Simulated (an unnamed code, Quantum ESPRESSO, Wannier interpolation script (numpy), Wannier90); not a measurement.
# FeCo: intrinsic Hall effects, part 2 of 2

Aim: the intrinsic anomalous Hall and Nernst conductivities of FeCo, and how far they are converged.

Quantum ESPRESSO and Wannier90; PBE, plane waves, spinors with spin–orbit coupling; Wannier interpolation.

So far. Step 2 (The state with spin–orbit coupling): The run ends ferromagnetic, in the typed pattern.

## (7) Check of the interpolation

Level of this step: PBE plane-wave DFT on spinors with spin-orbit coupling, PseudoDojo norm-conserving fully relativistic potentials; Wannier interpolation (Wannier90).

Before any sum the model is held against the path.

Input file w.win:

```
(the same file with)
geninterp = true
```

Run with:

```sh
> OMP_NUM_THREADS=1 postw90.x w > geninterp.out
```

Log:

```text
[excerpt: banners, tables of k-points and intermediate centres left out]
                                    SYSTEM
                                    ------
                              Lattice Vectors (Ang)
                    a_1     2.857000   0.000000   0.000000
                    a_2     0.000000   2.857000   0.000000
                    a_3     0.000000   0.000000   2.857000
                   Unit Cell Volume:      23.32012  (Ang^3)
                        Reciprocal-Space Vectors (Ang^-1)
                    b_1     2.199225   0.000000   0.000000
                    b_2     0.000000   2.199225   0.000000
                    b_3     0.000000   0.000000   2.199225
 *----------------------------------------------------------------------------*
 |   Site       Fractional Coordinate          Cartesian Coordinate (Ang)     |
 +----------------------------------------------------------------------------+
 | fe   1   0.50000   0.50000   0.50000   |    1.42850   1.42850   1.42850    |
 | co   1   0.00000   0.00000   0.00000   |    0.00000   0.00000   0.00000    |
 *----------------------------------------------------------------------------*
 *-------------------------------- POSTW90 -----------------------------------*
 |  Number of Wannier Functions               :                36             |
 |  Number of electrons per state             :                 1             |
 |  Scissor shift applied to conduction bands :             0.000             |
 |  Number of valence bands                   :       not defined             |
 |  Fermi energy (eV)                         :             0.000             |
 |  Output verbosity (1=low, 5=high)          :                 1             |
 |  Timing Level (1=low, 5=high)              :                 1             |
[... cut ...]
 |  Global interpolation k-points defined     :                 F             |
 *----------------------------------------------------------------------------*
 *----------------------------------------------------------------------------*
 *------------------------Generic Band Interpolation--------------------------*
 |  Compute Properties at given k-points      :                 T             |
 |  Calculate band gradients                  :                 F             |
 |  Write data into a single file             :                 T             |
 *----------------------------------------------------------------------------*
 *---------------------------------- K-MESH ----------------------------------*
 +----------------------------------------------------------------------------+
 |                    Distance to Nearest-Neighbour Shells                    |
 |                    ------------------------------------                    |
 |          Shell             Distance (Ang^-1)          Multiplicity         |
 |          -----             -----------------          ------------         |
 +----------------------------------------------------------------------------+
 | The b-vectors are chosen automatically                                     |
 | The following shells are used:                       1                     |
 +----------------------------------------------------------------------------+
 |                        Shell   # Nearest-Neighbours                        |
 |                        -----   --------------------                        |
 |                          1               6                                 |
 +----------------------------------------------------------------------------+
 | Completeness relation is fully satisfied [Eq. (B1), PRB 56, 12847 (1997)]  |
 +----------------------------------------------------------------------------+
 |                  b_k Vectors (Ang^-1) and Weights (Ang^2)                  |
 |                  ----------------------------------------                  |
 |            No.         b_k(x)      b_k(y)      b_k(z)        w_b           |
 |            ---        --------------------------------     --------        |
 +----------------------------------------------------------------------------+
 |                           b_k Directions (Ang^-1)                          |
 |                           -----------------------                          |
 |            No.           x           y           z                         |
 |            ---        --------------------------------                     |
 +----------------------------------------------------------------------------+
 Reading restart information from file w.chk :
 written on   at 19:21:57 ... done
 *---------------------------------------------------------------------------*
 |                      Generic Band Interpolation routines                  |
 *---------------------------------------------------------------------------*
 |                                All done.                                  |
 *---------------------------------------------------------------------------*
 *===========================================================================*
 *===========================================================================*
 All done: postw90 exiting
```

Wannier model against the run's bands. Electronic bands along the path, in eV, zero at the Fermi level; # counts the bands kept:

| point | #14 | #15 | #16 | #17 | #18 | #19 | #20 | #21 |
| --- | --- | --- | --- | --- | --- | --- | --- | --- |
| Γ | -1.12 | -1.11 | -1.06 | -1.02 | 0.82 | 0.82 | 1.51 | 1.55 |
| X | -1.19 | -1.12 | -1.12 | -0.98 | -0.86 | -0.38 | -0.28 | -0.25 |
| M | -0.83 | -0.33 | -0.33 | -0.31 | -0.31 | 0.50 | 0.56 | 0.83 |
| Γ | -1.12 | -1.11 | -1.06 | -1.02 | 0.82 | 0.82 | 1.51 | 1.55 |
| R | -2.00 | -1.97 | -1.97 | 0.61 | 0.61 | 1.58 | 1.58 | 8.59 |
| X | -1.19 | -1.12 | -1.12 | -0.98 | -0.86 | -0.38 | -0.28 | -0.25 |

The same for DFT:

| point | #14 | #15 | #16 | #17 | #18 | #19 | #20 | #21 |
| --- | --- | --- | --- | --- | --- | --- | --- | --- |
| Γ | -1.12 | -1.11 | -1.06 | -1.02 | 0.82 | 0.82 | 1.51 | 1.55 |
| X | -1.19 | -1.12 | -1.12 | -1.00 | -0.87 | -0.38 | -0.28 | -0.25 |
| M | -0.83 | -0.31 | -0.31 | -0.29 | -0.29 | 0.51 | 0.56 | 0.83 |
| Γ | -1.12 | -1.11 | -1.06 | -1.02 | 0.82 | 0.82 | 1.51 | 1.55 |
| R | -2.01 | -1.98 | -1.98 | 0.61 | 0.61 | 1.58 | 1.58 | 7.38 |
| X | -1.19 | -1.12 | -1.12 | -1.00 | -0.87 | -0.38 | -0.28 | -0.25 |

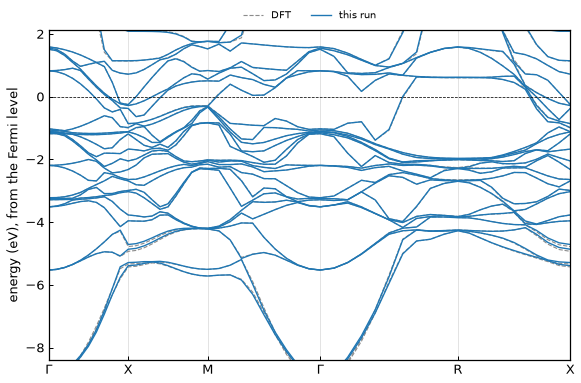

Electronic bands along the path; dashed: DFT.

Read from the output:

| Item | Value |
| --- | --- |
| miss along the path near the Fermi energy, r.m.s. | 0.0083 eV |
| miss along the path near the Fermi energy, largest | 0.085 eV |

## (8) What came out

| Property | Result |
| --- | --- |
| Hall conductivities | none obtained |

What this shows: No Hall value is taken from this chain: it ended before the sums over the zone.

[Logs and program files are shortened in this print: banners, set-up blocks, solver, clock and traceback lines can be left out without a mark of their own.]

[Logs are printed without paths, hosts, clocks, repeated set-up lines and the standing remarks that a program may print on its own settings, such as how far it seeks lower states.]

[Hosts, paths, dates, database ids (printed as entryN), source tags and the programs' standing remarks are cut or masked in the printed files.]

[Where a cell is said to come from a database of computed structures, the database is the Materials Project.]

[Lattice constants of own cells that a recipe calls measured were typed without a cited source.]

[This study's Quantum ESPRESSO runs used version 7.5.]
